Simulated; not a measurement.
## hypothetical Cs2CoO2: which magnetic order is lowest

Does hypothetical Cs2CoO2 prefer parallel or opposed moments?

Program: an electronic-structure code. Level of theory: PBEsol with U = 2.1 eV on Co d; plane-wave spin-polarised DFT, collinear, default PAW files, relaxation of atoms and cell. Results are calculated unless marked as measured.

## (1) Set-up

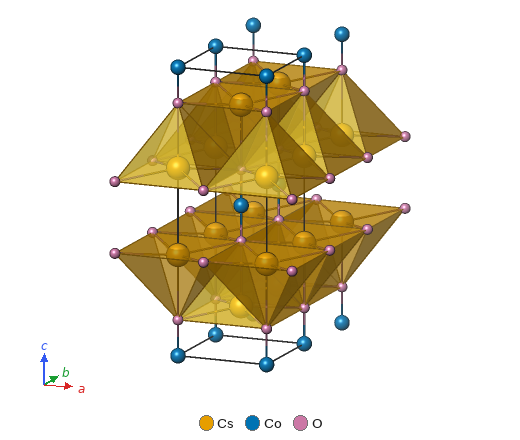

The cell as given, slightly off an axis (caesium orange, cobalt blue, oxygen pink). 1×2×1 cells are drawn. This picture shows the conventional cell, with its axes. Some periodic images of atoms are drawn too.

## (2) A first, coarse relaxation

Lattice and positions are set free, within the symmetry that the program keeps.

input.yaml reads:

```yaml
crystal:
  lattice:
    - [-2.203668, 2.203668, 6.796158]
    - [2.203668, -2.203668, 6.796158]
    - [2.203668, 2.203668, -6.796158]
  atoms:
    - { symbol: Cs, position: [0.34920921, 0.34920921, 0.0] }
    - { symbol: Cs, position: [0.65079079, 0.65079079, 0.0] }
    - { symbol: Co, position: [0.0, 0.0, 0.0], spin: 3.0 }
    - { symbol: O, position: [0.12434534, 0.12434534, 0.0] }
    - { symbol: O, position: [0.87565466, 0.87565466, 0.0] }
magnetization:
  spin_polarized: true
kpoints:
  mp_grid: { grid: [6, 6, 6] }
hamiltonian:
  xc: pbesol
  hubbard: { sites: [{ species: Co, l: d, u_eff: 2.1 }] }
scf:
  occupations: { method: fermi_dirac, width: 0.02 }
  lower_state_search: "off"
relax:
  adjacent_minimum: "off"
  f_tol: 0.05
  max_steps: 40
  cell: { stress_tol: 0.5 }
```

On the command line:

```
> dft run input.yaml --threads 2 --pin off --max-ram 5120MiB --backend cpu --events-out ev --progress --plain --runs-dir out
```

Numbers of over 12 decimals in the logs are rounded to 6 here.

Output:

```text
basis.fft_grid_basis auto: the FFT boxes are laid along the combinations [[1, 0, 1], [0, 1, 1], [0, 0, 1]] of the cell's own vectors, 4.407, 4.407 and 7.477 Å long. The dense box has 30×30×50 points. Along the cell's own vectors, as sized, it would have 50×50×50, 2.78 times as many. Of the 16 symmetry operations that the crystal satisfies within crystal.symmetry.tolerance (time reversal apart; of a slab, those that k [...]
Cs: projections on atomic orbitals take those of the free atom [Kr 4d10] 5s2 5p6 6s1, of charge +0.00 (hamiltonian.pseudopotentials.projection_atoms); the dataset's partial waves leave at most 8.5e-6 of an orbital's norm unspanned inside its sphere
Co: projections on atomic orbitals take those of the free atom [Ne] 3s2 3p6 3d7 4s2, of charge +0.00 (hamiltonian.pseudopotentials.projection_atoms); the dataset's partial waves leave at most 1.4e-6 of an orbital's norm unspanned inside its sphere
O: projections on atomic orbitals take those of the free atom [He] 2s2 2p4, of charge +0.00 (hamiltonian.pseudopotentials.projection_atoms); the dataset's partial waves leave at most 1.9e-8 of an orbital's norm unspanned inside its sphere
Engine: dft, aarch64-unknown-linux-gnu
Pseudopotentials: kind: paw
Pseudopotential: Cs, paw, valence charge 9, recommended cutoff 420 eV (normal), Cs.paw
Pseudopotential: Co, paw, valence charge 17, recommended cutoff 420 eV (normal), Co.paw
Pseudopotential: O, paw, valence charge 6, recommended cutoff 420 eV (normal), O.paw
Functional definition: PBEsol
  exchange = pbesol_x
  correlation = pbesol_c
Crystal: 5 atoms, lattice volume = 132.013 Å³
Basis set: ecut = 420 eV, 2623 PW (Γ), FFT grids on a1+a3, a2+a3, a3, exchange–correlation on 60×60×100 points (8 copies of the dense FFT grid, shifted against one another)
Bands: 30, of which v1, the nominal top of the filled ones, is band 24 counted from 1 (23 counted from 0)
Symmetry: 16 space group operations
Space group: I4/mmm (ITA 139), of the structure as read, at distance tolerance 5.1e-5 Å
Magnetic group: BNS 139.531 (UNI 1191), of the structure as read, at distance tolerance 5.1e-5 Å
k-points: 30 of 216
Non-local potential: Cs, projectors of the file, l = 0: 3, l = 1: 2, l = 2: 2, l = 3: 2
Non-local potential: Co, projectors of the file, l = 0: 3, l = 1: 2, l = 2: 3, l = 3: 1
Non-local potential: O, projectors of the file, l = 0: 2, l = 1: 2, l = 2: 1
PAW form: soft (Blöchl's): semilocal exchange-correlation on the pseudo side does not see the compensation charge
PAW frozen core: Cs, regenerated for the run's functional, and the local potential with it (the file was generated under x = pbe(κ = 0.804, μ = 0.219515), c = pbe(β = 0.066725))
PAW frozen core: Co, regenerated for the run's functional, and the local potential with it (the file was generated under x = pbe(κ = 0.804, μ = 0.219515), c = pbe(β = 0.066725))
PAW frozen core: O, regenerated for the run's functional, and the local potential with it (the file was generated under x = pbe(κ = 0.804, μ = 0.219515), c = pbe(β = 0.066725))
PAW one-centre angular grid: Cs, 194 points (default); XC on 64 Gauss nodes
PAW one-centre angular grid: Co, 590 points (default); XC on 64 Gauss nodes
PAW one-centre angular grid: O, 110 points (default); XC on 64 Gauss nodes
Initial density: superposition of atomic densities (chi_scale 0.1, normalization cell, long waves kept (reshape's long-wave potential 0.05 eV rms))
Starting moments: Σ|m| = 3 μB on 1 of 5 sites
Initial wavefunctions: pseudopotential atomic-orbital guess
Functional: x = pbesol(κ = 0.804, μ = 0.123457), c = pbesol(β = 0.046)
SCF iter   1: F=—  HF=-17386.261017 eV  |F-HF|=—  |Δ(HF+E_count)|=         —  Δρ=4.51e-2 (↑3.72e-2 ↓4.51e-2)  dr2=8.00e0  dr2_m=2.26e-1  M=2.896 μB ∫|m|=3.147 μB  β_m=0.30  ethr=3.10e-3  ⟨swp⟩=7.6  Hψ=8712  notcnv=0
[...]
SCF iter  13: F=—  HF=-17385.529994 eV  |F-HF|=—  |Δ(HF+E_count)|=   1.11e-6  Δρ=9.54e-6 (↑3.15e-6 ↓9.54e-6)  dr2=1.70e-7  dr2_m=2.35e-8  M=3.000 μB ∫|m|=3.220 μB  β_m=0.99  ethr=9.95e-9  ⟨swp⟩=2.0  Hψ=2596  notcnv=0  defer=110
SCF iter  14: F=-17385.529994 eV  HF=-17385.529994 eV  |F-HF|=4.91e-10  |Δ(HF+E_count)|=   1.20e-7  Δρ=2.51e-6 (↑1.39e-6 ↓2.51e-6)  dr2=1.86e-8  dr2_m=7.12e-10  M=3.000 μB ∫|m|=3.220 μB  ethr=2.13e-10  ⟨swp⟩=4.0  Hψ=5824  notcnv=0
SCF 1 converged in 14 iterations: F = -17385.529994 eV  dr2 = 1.86e-8
[...]
relax step   1: F+E_penalty+E_count = -17385.52999432 eV  Δ(F+E_penalty+E_count) = +0.000e0 eV  max|allowed force component| = 7.801e-1 eV/Å  Δτ_max = 0.0000 Å  P = +0.532 GPa  Ω = 132.013 Å³  (14 SCF iters, dr2 threshold 1.00e-7 eV, accepted)
[...]
relax step   2: F+E_penalty+E_count = -17385.55009238 eV  Δ(F+E_penalty+E_count) = -2.010e-2 eV  max|allowed force component| = 3.889e-1 eV/Å  Δτ_max = 0.0906 Å  P = +0.734 GPa  Ω = 128.525 Å³  energy of the carried Pulay correction = +5.110e-3 eV  (9 SCF iters, dr2 threshold 5.00e-7 eV, accepted)
[...]
relax step   4: F+E_penalty+E_count = -17385.55702465 eV  Δ(F+E_penalty+E_count) = +3.493e-3 eV  max|allowed force component| = 1.491e-2 eV/Å  Δτ_max = 0.0000 Å  P = +0.082 GPa  Ω = 129.243 Å³  stress off target by 3.01e-1 GPa  SCF on the basis re-selected at this cell (its energy is not comparable with the rows above)  (5 SCF iters)
basis re-selected at this cell: Δ(F+E_penalty+E_count) = +3.493e-3 eV, ΔP = -0.046 GPa vs the last step (what re-selecting the basis moved, of the pressure what is left beyond the Pulay correction that the steps carried, after the strain that the cell walked since its last selection, with what the two solves' SCF thresholds leave and, on support functions, any second-order correction that the steps lacked; it is no m [...]
SCF converged after 5 iterations
Magnetization: 3.0000 μB (25.0000 up, 22.0000 down)
Absolute magnetization: 3.2180 μB (∫|ρ↑−ρ↓|, with the PAW one-centre terms)
Spin contamination: 0.0254 ħ² per cell (⟨S²⟩ above its minimum at these occupations)
Per-site moments (μB) at R_I (Å): [(0.000518829, 1.233621), (0.000518829, 1.233621), (2.126279, 0.706696), (0.241188, 0.706696), (0.241188, 0.706696)]
Free energy (F): -17385.557025 eV
Harris-Foulkes:  -17385.557025 eV  (|F-HF|=5.83e-9)
Internal energy: -17385.557025 eV  (E = F + TS)
E sigma→0 (E₀):  -17385.557025 eV
Fermi energy:    6.156090 eV
--- Per-component energies (eV) ---
  E_band       = -563.436475
  E_kinetic    = 1080.794813
  E_local      = -6405.293543  (includes V_loc(G=0)·N_el)
  E_nonlocal   = 614.384035
  E_hartree    = 2695.724795
  E_xc         = -647.302938
  E_vxc        = -641.629228  (∫ρ·V_xc dr)
  E_hubbard    = 0.841902  (on-site DFT+U / exact-exchange correction)
  E_vhub       = -5.936162  (the Hubbard potential's part of the band-sum identity)
  E_paw        = -11751.746552  (= ΣΔE_a)
  E_vpaw       = -597.212007  (= ΣTr[D̂ρ^β])
  E_aug_tail   = 0.004845  (compensation charges beyond the density's cutoff)
  E_ewald      = -2973.511697
  E_core_change = 0.547315  (= ΣΔE_core)
  E_smearing   = -0.000000  (= −TS)
  E_closure    = 0.000000  (closes the sum)
  Σ components = -17385.557025   (vs F -17385.557025, Δ=0.00e0)
--- Forces (eV/Å), atoms counted from 1 ---
  atom   1  Cs    -0.00000000     0.00000000    -0.01490800
  atom   2  Cs    -0.00000000     0.00000000     0.01490800
  atom   3  Co    -0.00000000     0.00000000     0.00000000
  atom   4  O      0.00000000    -0.00000000     0.01064592
  atom   5  O      0.00000000     0.00000000    -0.01064592
  max |Σ_I F_I| component: 5.20e-18 eV/Å
--- Stress (GPa, compression-positive) ---
       -0.026893       0.000000      -0.000000
        0.000000      -0.026893      -0.000000
       -0.000000       0.000000       0.300843
  P = ⅓ Tr σ = 0.0824 GPa (0.824 kbar)
Occupation matrices written to <dir>
--- Relaxed structure (3 steps of the walk, 3 accepted, 1 SCFs on fresh bases) ---
  F+E_penalty+E_count = -17385.55702465 eV   max|allowed force component| = 1.491e-2 eV/Å   (the final SCF, on the basis selected at the relaxed cell)
  cell:  # Å, volume = 129.2432 Å³
    - [-2.181587, 2.181587, 6.788947]
    - [2.181587, -2.181587, 6.788947]
    - [2.181587, 2.181587, -6.788947]
  atoms:
    - { symbol: Cs, position: [0.346431, 0.346431, 0] }
    - { symbol: Cs, position: [0.653569, 0.653569, 0] }
    - { symbol: Co, position: [-3.828759151810793e-19, -3.828759151810786e-19, 0] }
    - { symbol: O, position: [0.126176, 0.126176, 0] }
    - { symbol: O, position: [0.873824, 0.873824, 0] }
```

Run time: 26 s. Hardware: 2 threads of Arm Neoverse V2, shared host; peak memory 0.6 GiB.

Relaxation path:

| step | energy less that of the first step (eV) | largest force component (eV/Å) | pressure (GPa) | volume (Å³) |
| --- | --- | --- | --- | --- |
| 1 | 0.0000 | 0.7801 | 0.53 | 132.01 |
| 2 | -0.0201 | 0.3889 | 0.73 | 128.53 |
| 3 | -0.0305 | 0.0149 | 0.13 | 129.24 |
| 4* | -0.0270 | 0.0149 | 0.08 | 129.24 |

Relaxation steps marked * repeat the geometry before them on a plane-wave basis chosen anew for their cell, so energy and pressure can jump there.

The run keeps the 16 symmetry operations that it works with, so distortions that break them were not tested.

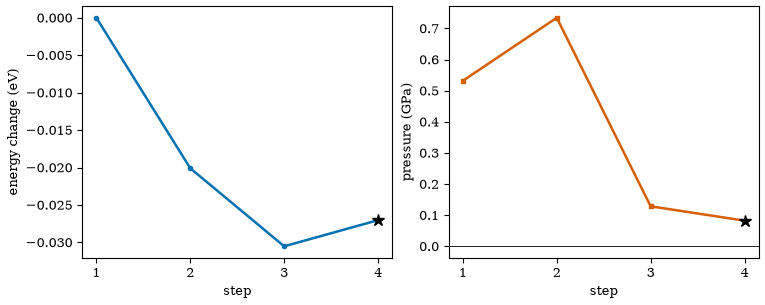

Energy and pressure along the relaxation. Stars mark steps on a basis chosen anew.

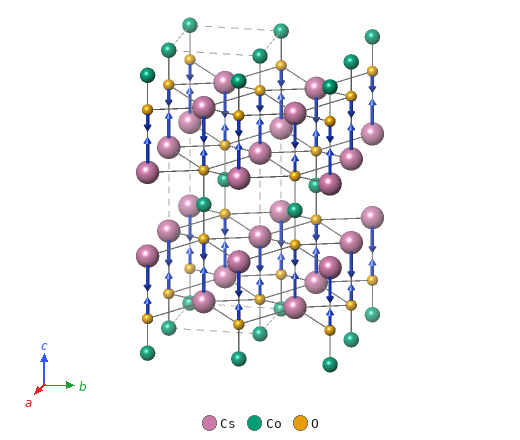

Displacements in the relaxation, exaggerated, measured against the changing cell; the longest in the cell stands for 0.04 Å. 2×2×1 conventional cells are drawn. Some periodic images of atoms are drawn too.

| conventional cell, symmetrised | before | after | change |
| --- | --- | --- | --- |
| a (Å) | 4.407 | 4.363 | -1.0 % |
| b (Å) | 4.407 | 4.363 | -1.0 % |
| c (Å) | 13.592 | 13.578 | -0.1 % |
| volume (Å³/atom) | 26.40 | 25.85 | -2.1 % |

The atoms that moved most (Å, as changes of fractional coordinates times the final cell):

| atom | dx | dy | dz | length |
| --- | --- | --- | --- | --- |
| Cs1 | 0.000 | 0.000 | -0.038 | 0.038 |
| Cs2 | 0.000 | 0.000 | 0.038 | 0.038 |
| O5 | 0.000 | 0.000 | -0.025 | 0.025 |
| O4 | 0.000 | 0.000 | 0.025 | 0.025 |

The relaxed structure:

```xyz
5
Lattice="-2.1816 2.1816 6.7889 2.1816 -2.1816 6.7889 2.1816 2.1816 -6.7889" Properties=species:S:1:pos:R:3 pbc="T T T"
Cs    0.0000    0.0000    4.7038
Cs    0.0000    0.0000    8.8741
Co    0.0000    0.0000    0.0000
O     0.0000    0.0000    1.7132
O     0.0000    0.0000   11.8647
```

The relaxation ends with a largest force component of 0.015 eV/Å and a pressure of 0.08 GPa.

## (3) Relaxation

This relaxation starts from the cell in which the run before ended, with a plane-wave basis chosen for that cell.

input.yaml, the sections that differ from step 2:

```yaml
crystal:
  lattice:
    - [-2.18158741, 2.18158741, 6.7889465]
    - [2.18158741, -2.18158741, 6.7889465]
    - [2.18158741, 2.18158741, -6.7889465]
  atoms:
    - { symbol: Cs, position: [0.34643065, 0.34643065, 0.0] }
    - { symbol: Cs, position: [0.65356935, 0.65356935, 0.0] }
    - { symbol: Co, position: [0.0, 0.0, 0.0], spin: 3.0 }
    - { symbol: O, position: [0.1261758, 0.1261758, 0.0] }
    - { symbol: O, position: [0.8738242, 0.8738242, 0.0] }
kpoints:
  mp_grid: { grid: [8, 8, 8] }
relax:
  adjacent_minimum: "off"
  f_tol: 0.01
  max_steps: 60
  cell: {}
# magnetization, hamiltonian, scf: as in step 2
```

Output:

```text
[...]
Crystal: 5 atoms, lattice volume = 129.243 Å³
Basis set: ecut = 420 eV, 2511 PW (Γ), FFT grids on a1+a3, a2+a3, a3, exchange–correlation on 60×60×100 points (8 copies of the dense FFT grid, shifted against one another)
Bands: 30, of which v1, the nominal top of the filled ones, is band 24 counted from 1 (23 counted from 0)
Symmetry: 16 space group operations
[...]
k-points: 59 of 512
[...]
Starting moments: Σ|m| = 3 μB on 1 of 5 sites
[...]
SCF iter   1: F=—  HF=-17386.324907 eV  |F-HF|=—  |Δ(HF+E_count)|=         —  Δρ=4.53e-2 (↑3.57e-2 ↓4.53e-2)  dr2=7.79e0  dr2_m=1.98e-1  M=2.997 μB ∫|m|=3.213 μB  β_m=0.30  ethr=3.10e-3  ⟨swp⟩=7.5  Hψ=16980  notcnv=0
[...]
SCF iter  12: F=-17385.557122 eV  HF=-17385.557122 eV  |F-HF|=5.29e-8  |Δ(HF+E_count)|=   3.95e-8  Δρ=6.43e-6 (↑2.24e-6 ↓6.43e-6)  dr2=7.12e-8  dr2_m=7.54e-9  M=3.000 μB ∫|m|=3.218 μB  ethr=2.13e-10  ⟨swp⟩=4.0  Hψ=11290  notcnv=0
SCF 1 converged in 12 iterations: F = -17385.557122 eV  dr2 = 7.12e-8
[...]
relax step   1: F+E_penalty+E_count = -17385.55712176 eV  Δ(F+E_penalty+E_count) = +0.000e0 eV  max|allowed force component| = 1.502e-2 eV/Å  Δτ_max = 0.0000 Å  P = +0.082 GPa  Ω = 129.243 Å³  (12 SCF iters, dr2 threshold 1.00e-7 eV, accepted)
[...]
relax step   2: F+E_penalty+E_count = -17385.55710213 eV  Δ(F+E_penalty+E_count) = +1.964e-5 eV  max|allowed force component| = 3.534e-2 eV/Å  Δτ_max = 0.0205 Å  P = +0.006 GPa  Ω = 129.494 Å³  energy of the carried Pulay correction = -3.685e-4 eV  (7 SCF iters, dr2 threshold 2.17e-7 eV, accepted)
[...]
relax step   4: F+E_penalty+E_count = -17385.55787462 eV  Δ(F+E_penalty+E_count) = -5.364e-4 eV  max|allowed force component| = 8.138e-3 eV/Å  Δτ_max = 0.0008 Å  P = -0.008 GPa  Ω = 129.372 Å³  energy of the carried Pulay correction = -1.889e-4 eV  (6 SCF iters, dr2 threshold 3.02e-8 eV, accepted)
[...]
relax step   6: F+E_penalty+E_count = -17385.55834726 eV  Δ(F+E_penalty+E_count) = -2.661e-4 eV  max|allowed force component| = 1.694e-3 eV/Å  Δτ_max = 0.0017 Å  P = -0.001 GPa  Ω = 129.229 Å³  energy of the carried Pulay correction = +1.995e-4 eV  (8 SCF iters, dr2 threshold 1.04e-8 eV, accepted)
[...]
relax step   7: F+E_penalty+E_count = -17385.55819553 eV  Δ(F+E_penalty+E_count) = +1.517e-4 eV  max|allowed force component| = 1.715e-3 eV/Å  Δτ_max = 0.0000 Å  P = -0.001 GPa  Ω = 129.229 Å³  stress off target by 1.16e-2 GPa  SCF on the basis re-selected at this cell (its energy is not comparable with the rows above)  (5 SCF iters)
[...]
SCF converged after 5 iterations
Magnetization: 3.0000 μB (25.0000 up, 22.0000 down)
Absolute magnetization: 3.2195 μB (∫|ρ↑−ρ↓|, with the PAW one-centre terms)
[...]
Per-site moments (μB) at R_I (Å): [(0.000762564, 1.244148), (0.000762564, 1.244148), (2.128635, 0.707241), (0.241021, 0.707241), (0.241021, 0.707241)]
Free energy (F): -17385.558196 eV
[...]
Internal energy: -17385.558196 eV  (E = F + TS)
E sigma→0 (E₀):  -17385.558196 eV
Fermi energy:    6.172125 eV
[...]
--- Forces (eV/Å), atoms counted from 1 ---
  atom   1  Cs    -0.00000000     0.00000000    -0.00022485
  atom   2  Cs    -0.00000000     0.00000000     0.00022485
  atom   3  Co    -0.00000000     0.00000000    -0.00000000
  atom   4  O      0.00000000     0.00000000    -0.00171467
  atom   5  O      0.00000000     0.00000000     0.00171467
  max |Σ_I F_I| component: 1.08e-18 eV/Å
--- Stress (GPa, compression-positive) ---
       -0.007161       0.000000       0.000000
        0.000000      -0.007161       0.000000
        0.000000       0.000000       0.011566
  P = ⅓ Tr σ = -0.0009 GPa (-0.009 kbar)
Occupation matrices written to <dir>
--- Relaxed structure (5 steps of the walk, 5 accepted, 2 SCFs on fresh bases) ---
[...]
cell:  # Å, volume = 129.2286 Å³
    - [-2.172891, 2.172891, 6.842625]
    - [2.172891, -2.172891, 6.842625]
    - [2.172891, 2.172891, -6.842625]
  atoms:
    - { symbol: Cs, position: [0.345674, 0.345674, 0] }
    - { symbol: Cs, position: [0.654326, 0.654326, 0] }
    - { symbol: Co, position: [0, 0, 0] }
    - { symbol: O, position: [0.125283, 0.125283, 0] }
    - { symbol: O, position: [0.874717, 0.874717, 0] }
```

Wall time 78 s (2 threads); peak memory 0.76 GiB; 2.5 min of CPU time.

The steps of the relaxation:

| step | energy less that of the first step (eV) | largest force component (eV/Å) | pressure (GPa) | volume (Å³) |
| --- | --- | --- | --- | --- |
| 1 | 0.0000 | 0.0150 | 0.08 | 129.24 |
| 2 | 0.0000 | 0.0353 | 0.01 | 129.49 |
| 3 | -0.0002 | 0.0220 | -0.05 | 129.66 |
| 4 | -0.0008 | 0.0081 | -0.01 | 129.37 |
| 5* | -0.0010 | 0.0082 | 0.00 | 129.37 |
| 6 | -0.0012 | 0.0017 | 0.00 | 129.23 |
| 7* | -0.0011 | 0.0017 | 0.00 | 129.23 |

Relaxation steps marked * repeat the geometry before them on a plane-wave basis chosen anew for their cell, so energy and pressure can jump there.

The run keeps the 16 symmetry operations that it works with, so distortions that break them were not tested.

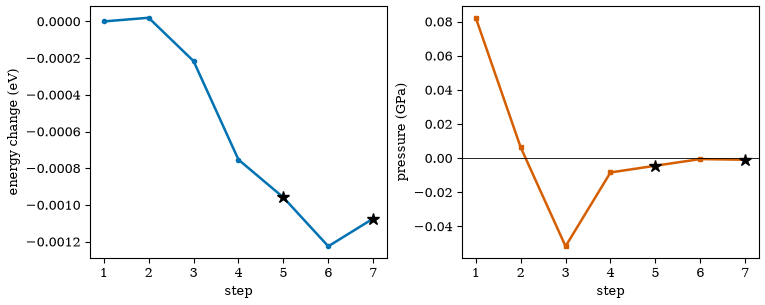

Energy and pressure along the relaxation. Stars mark steps on a basis chosen anew.

| conventional cell, symmetrised | before | after | change |
| --- | --- | --- | --- |
| a (Å) | 4.363 | 4.346 | -0.4 % |
| b (Å) | 4.363 | 4.346 | -0.4 % |
| c (Å) | 13.578 | 13.685 | +0.8 % |
| volume (Å³/atom) | 25.85 | 25.85 | -0.0 % |

The atoms that moved most (Å, as changes of fractional coordinates times the final cell):

| atom | dx | dy | dz | length |
| --- | --- | --- | --- | --- |
| O4 | 0.000 | 0.000 | -0.012 | 0.012 |
| O5 | 0.000 | 0.000 | 0.012 | 0.012 |
| Cs1 | 0.000 | 0.000 | -0.010 | 0.010 |
| Cs2 | 0.000 | 0.000 | 0.010 | 0.010 |

Final coordinates:

```xyz
5
Lattice="-2.1729 2.1729 6.8426 2.1729 -2.1729 6.8426 2.1729 2.1729 -6.8426" Properties=species:S:1:pos:R:3 pbc="T T T"
Cs    0.0000    0.0000    4.7306
Cs    0.0000    0.0000    8.9546
Co    0.0000    0.0000    0.0000
O     0.0000    0.0000    1.7145
O     0.0000    0.0000   11.9707
```

The relaxation ends with a largest force component of 0.0017 eV/Å and a pressure of 0.00 GPa.

(Continued in part 2 of 3.)

[Logs and program files are shortened in this print: banners, set-up blocks, solver, clock and traceback lines can be left out without a mark of their own.]

[Logs are printed without paths, hosts, clocks, repeated set-up lines and the standing remarks that a program may print on its own settings, such as how far it seeks lower states.]

[Hosts, paths, dates, database ids (printed as entryN), source tags and the programs' standing remarks are cut or masked in the printed files.]

[Where a cell is said to come from a database of computed structures, the database is the Materials Project.]
